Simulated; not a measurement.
**Ca₂AsI: field-gradient calculation**

- system: Ca₂AsI (R-3m, 4 atoms in the cell)
- method: DFT, PBEsol, PAW with the program's default frozen-core files, scalar-relativistic, no spin polarisation

The structure derives from an entry of the Crystallography Open Database. It belongs to a series of runs on one base structure; here: zz strain of -1 %, PAW files.

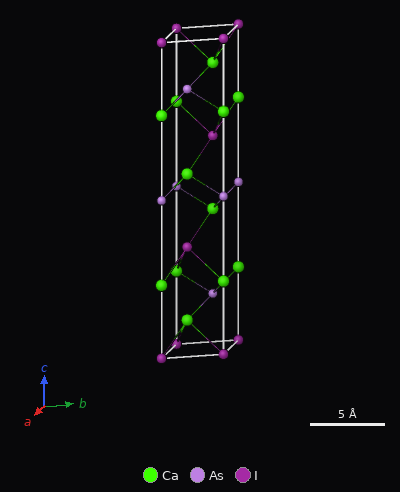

Figure 1. The structure (ball-and-stick view of the cell 3 times as large as that of the calculation, set on its symmetry axes, seen slightly off an axis).

### Input
```yaml
crystal:
  lattice:
    - [2.1984991988, 1.2693041043, 7.3557]
    - [-2.1984991988, 1.2693041043, 7.3557]
    - [0.0, -2.5386082085, 7.3557]
  atoms:
    - { symbol: Ca, position: [0.2313, 0.2313, 0.2313] }
    - { symbol: Ca, position: [0.7687, 0.7687, 0.7687] }
    - { symbol: As, position: [0.5, 0.5, 0.5] }
    - { symbol: I, position: [0.0, 0.0, 0.0] }
kpoints:
  mp_grid: { grid: [7, 7, 7] }
scf:
  occupations: { method: fermi_dirac, width: 0.03 }
hamiltonian:
  xc: pbesol
  pseudopotentials: { kind: paw }
output:
  forces: true
  stress: true
  eigenvalues: true
  efg: { contact_densities: true }
  write_density: true
  write_potential: true
  elf: true
  volumetric_format: npy
```

Hardware: 1 thread of Arm Neoverse V2, 24 GiB of memory available, shared host.

Launched with:
```bash
dft run input.yaml --threads 1 --pin off --max-ram 4096MiB --backend cpu --events-out ev --progress --plain --runs-dir out
```

### What the program printed
```
basis.fft_grid_basis auto: the FFT boxes are laid along the combinations [[1, -1, 0], [0, 1, 0], [0, -1, 1]] of the cell's own vectors, 4.397, 7.781 and 4.397 Å long. The dense box has 30×54×30 points. Along the cell's own vectors, as sized, it would have 54×54×54, 3.24 times as many. Of the 12 symmetry operations that the crystal satisfies within crystal.symmetry.tolerance (time reversal apart; of a slab, those that keep its plane) the dense box along the cell's own vectors carries 12, and the one as laid loses 8 of those. basis.fft_grid_basis: typed keeps the cell's own vectors: state it where this run's energies or levels are differenced outside the engine with another run's, or held beside a run that keeps those vectors. Those combinations have planes normal to reciprocal vector 3, as the cell's own vectors have. Each planar average written beside output.write_density, output.write_potential has a row for each plane of the box: 30. The volumetric files lie along those combinations, not along the cell's own vectors: a cube or XSF file states them, and fields.json those of NumPy files.
I: output.efg is read without spin–orbit coupling, which moves field gradients at and beside such atoms by some per cent and up to a factor of two; PAW files take it under magnetization.noncollinear and magnetization.spin_orbit
Engine: dft, aarch64-unknown-linux-gnu
Pseudopotentials: kind: paw
Pseudopotential: Ca, paw, valence charge 10, recommended cutoff 420 eV (normal), Ca.paw
Pseudopotential: As, paw, valence charge 15, recommended cutoff 420 eV (normal), As.paw
Pseudopotential: I, paw, valence charge 17, recommended cutoff 420 eV (normal), I.paw
Functional definition: PBEsol
  exchange = pbesol_x
  correlation = pbesol_c
Crystal: 4 atoms, lattice volume = 123.159 Å³
Basis set: ecut = 420 eV, 2431 PW (Γ), FFT grids on a1−a2, a2, −a2+a3, exchange–correlation on 60×108×60 points (8 copies of the dense FFT grid, shifted against one another)
Bands: 32, of which v1, the nominal top of the filled ones, is band 26 counted from 1 (25 counted from 0)
Symmetry: 12 space group operations
Space group: R-3m (ITA 166), of the structure as read, at distance tolerance 5.0e-5 Å
k-points: 44 of 343
Non-local potential: Ca, projectors of the file, l = 0: 3, l = 1: 2, l = 2: 2
Non-local potential: As, projectors of the file, l = 0: 2, l = 1: 2, l = 2: 3, l = 3: 1
Non-local potential: I, projectors of the file, l = 0: 2, l = 1: 2, l = 2: 2, l = 3: 2
PAW form: soft (Blöchl's): semilocal exchange-correlation on the pseudo side does not see the compensation charge
PAW frozen core: Ca, regenerated for the run's functional, and the local potential with it (the file was generated under x = pbe(κ = 0.804, μ = 0.2195149727645171), c = pbe(β = 0.06672455060314922))
PAW frozen core: As, regenerated for the run's functional, and the local potential with it (the file was generated under x = pbe(κ = 0.804, μ = 0.2195149727645171), c = pbe(β = 0.06672455060314922))
PAW frozen core: I, regenerated for the run's functional, and the local potential with it (the file was generated under x = pbe(κ = 0.804, μ = 0.2195149727645171), c = pbe(β = 0.06672455060314922))
PAW one-centre angular grid: Ca, 110 points (default); XC on 64 Gauss nodes
PAW one-centre angular grid: As, 590 points (default); XC on 64 Gauss nodes
PAW one-centre angular grid: I, 590 points (default); XC on 64 Gauss nodes
Initial density: superposition of atomic densities (neutral atoms: chi_scale 0, normalization atom), corrected by the library's trained network
Initial wavefunctions: pseudopotential atomic-orbital guess
Functional: x = pbesol(κ = 0.804, μ = 0.12345679012345678), c = pbesol(β = 0.046)
SCF iter   1: F=—  HF=-15838.466862 eV  |F-HF|=—  |Δ(HF+E_count)|=         —  Δρ=2.50e-3  dr2=9.78e-3  ethr=1.77e-3  ⟨swp⟩=10.3  Hψ=8453  notcnv=0  defer=2
preconditioner: auto → Resta (q_TF=auto, 2.363 Å⁻¹)  ε∞=3.9  [insulator: Δε(μ)=1.518 eV  Ē_g=7.856 eV  σ=0.030 eV  W_gap=1.00  n_scr=28 (ndim 8)  ℏωp=13.4 eV  f_vac=0.008  D(μ)=0.00/eV (n_scr^D=0)  ε∞_Penn≈3.9]
SCF iter   2: F=—  HF=-15838.464670 eV  |F-HF|=—  |Δ(HF+E_count)|=   2.19e-3  Δρ=1.38e-3  dr2=3.03e-3  ethr=1.88e-5  ⟨swp⟩=3.2  Hψ=2803  notcnv=0  defer=70
SCF iter   3: F=—  HF=-15838.464320 eV  |F-HF|=—  |Δ(HF+E_count)|=   3.50e-4  Δρ=3.43e-4  dr2=1.74e-4  ethr=5.83e-6  ⟨swp⟩=2.9  Hψ=2515  notcnv=0  defer=70
SCF iter   4: F=—  HF=-15838.464273 eV  |F-HF|=—  |Δ(HF+E_count)|=   4.65e-5  Δρ=1.45e-4  dr2=2.53e-5  ethr=3.35e-7  ⟨swp⟩=2.0  Hψ=2482  notcnv=0  defer=70
SCF iter   5: F=—  HF=-15838.464280 eV  |F-HF|=—  |Δ(HF+E_count)|=   6.55e-6  Δρ=4.90e-5  dr2=4.78e-6  ethr=4.87e-8  ⟨swp⟩=2.0  Hψ=2482  notcnv=0  defer=70
SCF iter   6: F=—  HF=-15838.464279 eV  |F-HF|=—  |Δ(HF+E_count)|=   8.25e-7  Δρ=1.49e-5  dr2=2.72e-7  ethr=9.19e-9  ⟨swp⟩=2.0  Hψ=2482  notcnv=0  defer=70
SCF iter   7: F=-15838.464279 eV  HF=-15838.464279 eV  |F-HF|=6.51e-9  |Δ(HF+E_count)|=   2.44e-7  Δρ=3.69e-6  dr2=2.20e-8  ethr=1.92e-10  ⟨swp⟩=14.9  Hψ=10786  notcnv=0
SCF 1 converged in 7 iterations: F = -15838.464279 eV  dr2 = 2.20e-8
  greatest PAW one-centre occupation: 0.999 electrons in one spin orbital (limit 2), on the As atom at site 2 (counted from 0), in its partial waves of l = 2
SCF converged after 7 iterations
Free energy (F): -15838.464279 eV
Harris-Foulkes:  -15838.464279 eV  (|F-HF|=6.51e-9)
Internal energy: -15838.464279 eV  (E = F + TS)
E sigma→0 (E₀):  -15838.464279 eV
Fermi energy:    7.641879 eV
--- Per-component energies (eV) ---
  E_band       = -914.879530
  E_kinetic    = 848.901593
  E_local      = -5459.144371  (includes V_loc(G=0)·N_el)
  E_nonlocal   = -627.501377
  E_hartree    = 2594.641467
  E_xc         = -478.120164
  E_vxc        = -549.184446  (∫ρ·V_xc dr)
  E_paw        = -8204.043692  (= ΣΔE_a)
  E_vpaw       = -317.232457  (= ΣTr[D̂ρ^β])
  E_aug_tail   = 0.000014  (compensation charges beyond the density's cutoff)
  E_ewald      = -4514.813909
  E_core_change = 1.616159  (= ΣΔE_core)
  E_smearing   = -0.000000  (= −TS)
  E_closure    = -0.000000  (closes the sum)
  Σ components = -15838.464279   (vs F -15838.464279, Δ=0.00e0)
--- Forces (eV/Å), atoms counted from 1 ---
  atom   1  Ca     0.00000000     0.00000000     0.00141440
  atom   2  Ca     0.00000000    -0.00000000    -0.00141440
  atom   3  As     0.00000000     0.00000000     0.00000000
  atom   4  I      0.00000000     0.00000000     0.00000000
  max |Σ_I F_I| component: 4.34e-19 eV/Å
--- Stress (GPa, compression-positive) ---
       -1.352151       0.000000       0.000000
        0.000000      -1.352151       0.000000
        0.000000       0.000000      -0.631580
  P = ⅓ Tr σ = -1.1120 GPa (-11.120 kbar)
--- PAW observables at the nuclei: V_zz in 10²¹ V/m², potentials from the cell's mean, atoms counted from 1 ---
  atom   1  Ca V_zz =    +1.658981   η = 0.0000   by run symmetry: allowed
            electrostatic potential = -2213.508017 V   contact ρ = 41139.262883 e/Å³
  atom   2  Ca V_zz =    +1.658981   η = 0.0000   by run symmetry: allowed
            electrostatic potential = -2213.508017 V   contact ρ = 41139.262883 e/Å³
  atom   3  As V_zz =    +2.260448   η = 0.0000   by run symmetry: allowed
            electrostatic potential = -4514.738758 V   contact ρ = 235045.449311 e/Å³
  atom   4  I  V_zz =    +2.134797   η = 0.0000   by run symmetry: allowed
            electrostatic potential = -8886.403773 V   contact ρ = 1601671.727147 e/Å³
--- Band table (eV; the first three rows and the last of 44) ---
  k-point 0: bands = ["-38.5481", "-38.5481", "-38.5469", "-38.5389", "-38.5389", "-33.3267", "-33.3161", "-26.3724", "-26.3724", "-26.3656", "-26.3592", "-26.3592", "-14.5259", "-14.4277", "-14.4023", "-14.4023", "-14.3854", "-14.3854", "-6.4742", "-2.0652", "2.6916", "4.4401", "4.4401", "6.4356", "6.8779", "6.8779", "8.9881", "9.8369", "9.8369", "10.0258", "10.5566", "10.5566"]
  k-point 1: bands = ["-38.5481", "-38.5481", "-38.5468", "-38.5389", "-38.5389", "-33.3258", "-33.3162", "-26.3724", "-26.3723", "-26.3655", "-26.3592", "-26.3592", "-14.5208", "-14.4356", "-14.4067", "-14.4064", "-14.3922", "-14.3848", "-6.4251", "-2.0030", "2.8234", "3.9965", "4.3565", "6.2343", "6.3861", "6.7959", "9.4878", "9.7798", "10.1638", "10.3167", "10.5024", "10.6331"]
  k-point 2: bands = ["-38.5482", "-38.5481", "-38.5467", "-38.5389", "-38.5387", "-33.3236", "-33.3167", "-26.3724", "-26.3720", "-26.3654", "-26.3592", "-26.3590", "-14.5087", "-14.4564", "-14.4156", "-14.4152", "-14.4051", "-14.3849", "-6.3120", "-1.8491", "3.1163", "3.1701", "4.1761", "5.4704", "6.2075", "6.6627", "9.2363", "10.0071", "10.3770", "10.7752", "10.8208", "10.9084"]
  k-point 43: bands = ["-38.5481", "-38.5481", "-38.5468", "-38.5389", "-38.5389", "-33.3257", "-33.3164", "-26.3724", "-26.3723", "-26.3655", "-26.3592", "-26.3592", "-14.5136", "-14.4440", "-14.4070", "-14.4069", "-14.3910", "-14.3845", "-6.4175", "-2.0491", "3.1838", "3.9287", "4.3848", "5.5828", "6.4105", "6.6867", "9.3709", "10.1467", "10.2216", "10.2344", "10.8471", "11.0588"]
```

### File rho_z.tsv
```
# z_ang	rho[e/angstrom^3]
# format = dft-planar-average/11
# lattice	2.198499199	1.269304104	7.355700000
# lattice	-2.198499199	1.269304104	7.355700000
# lattice	0.000000000	-2.538608208	7.355700000
# sites	4
# site	20	0.000000000	0.000000000	5.104120230
# site	20	0.000000000	0.000000000	16.962979770
# site	33	0.000000000	0.000000000	11.033550000
# site	53	0.000000000	0.000000000	0.000000000
0.000000	5.739989e-1
0.259381	5.555390e-1
0.518763	5.072195e-1
0.778144	4.482659e-1
1.037526	4.025757e-1
1.296907	3.843031e-1
1.556289	3.844960e-1
1.815670	3.811542e-1
2.075051	3.638397e-1
2.334433	3.367981e-1
2.593814	3.126684e-1
2.853196	3.132463e-1
3.112577	3.599954e-1
3.371959	4.518430e-1
3.631340	5.488361e-1
3.890721	5.909613e-1
4.150103	5.488361e-1
4.409484	4.518430e-1
4.668866	3.599954e-1
4.928247	3.132463e-1
5.187629	3.126684e-1
5.447010	3.367981e-1
5.706391	3.638397e-1
5.965773	3.811542e-1
6.225154	3.844960e-1
6.484536	3.843031e-1
6.743917	4.025757e-1
7.003299	4.482659e-1
7.262680	5.072195e-1
7.522062	5.555390e-1
```

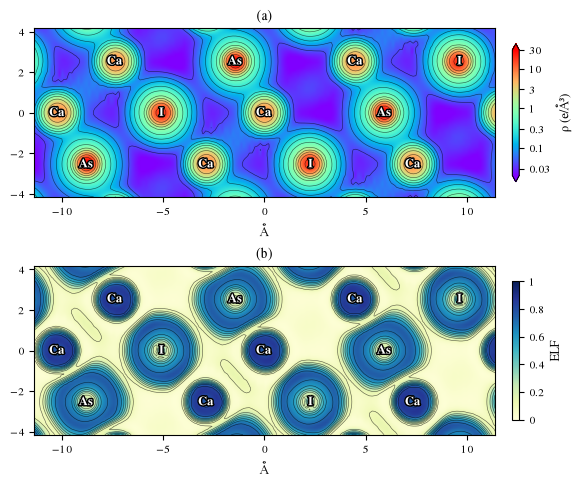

Figure 2. (a) valence electron density; (b) electron localisation function on the (110) plane of the conventional cell. The section cuts through Ca, As and I sites. Ca–As (2.91 Å): the density is about 0.21 e/Å³ at the midpoint, with its minimum of 0.19 e/Å³ about 1.3 Å from Ca; the ELF is about 0.40 at the midpoint (a largely ionic contact). Away from the nuclei the density in this plane falls to 0.02 e/Å³ at its lowest. The strong features right at Ca lie inside the PAW spheres (semicore, d or f shells) and say nothing about bonding. The fields are those of the smooth PAW valence density.

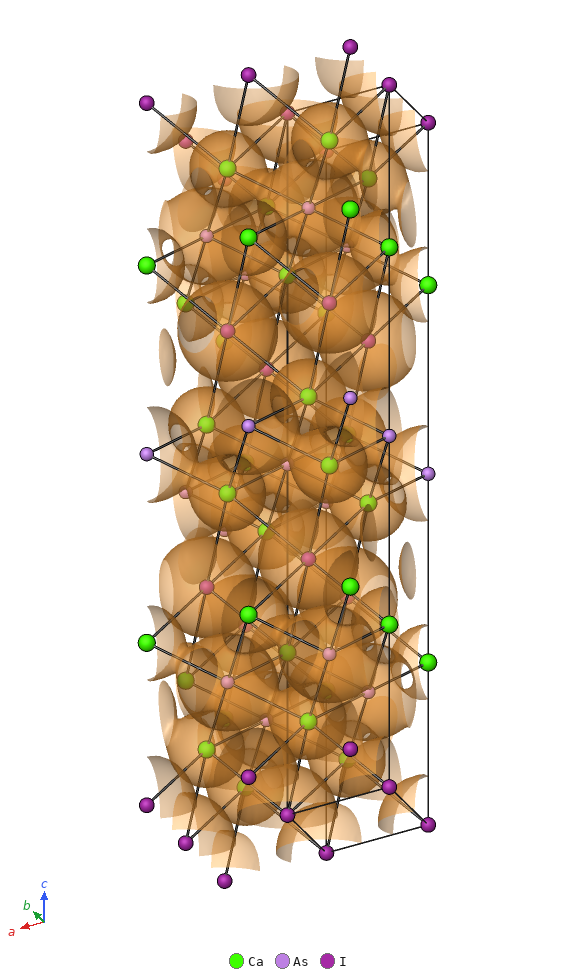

Figure 3. Isosurface of the valence charge density (pseudo) at 0.15 e/Å³ (orange), seen at an oblique angle. Sticks mark near contacts. The outline is the cell set on symmetry axes. At this value the density is joined into sheets; it holds about 90 % of the electrons treated as valence (semicore included). It is pinched off along the Ca–I (3.39 Å) contacts. On the grid the lowest density along these lines, outside the cores, is 0.19 e/Å³ (Ca–As, 2.91 Å) and 0.08 e/Å³ (Ca–I, 3.39 Å).

### Summary

- outcome: converged
- space group (tolerance 0.01 Å): R-3m (166)
- electrons treated: 52
- free energy: −15838.4643 eV
- Fermi energy: 7.642 eV
- gap on the k-point mesh: 1.54 eV
- pressure: −1.11 GPa
- field gradient V_zz (10²¹ V/m²): Ca 1.66, Ca 1.66, As 2.26, I 2.13
- largest force (length of the vector): 0.001 eV/Å
- wall time: 14 s
- peak memory: 0.53 GiB

Warnings of the run: the field gradients leave out spin–orbit coupling.
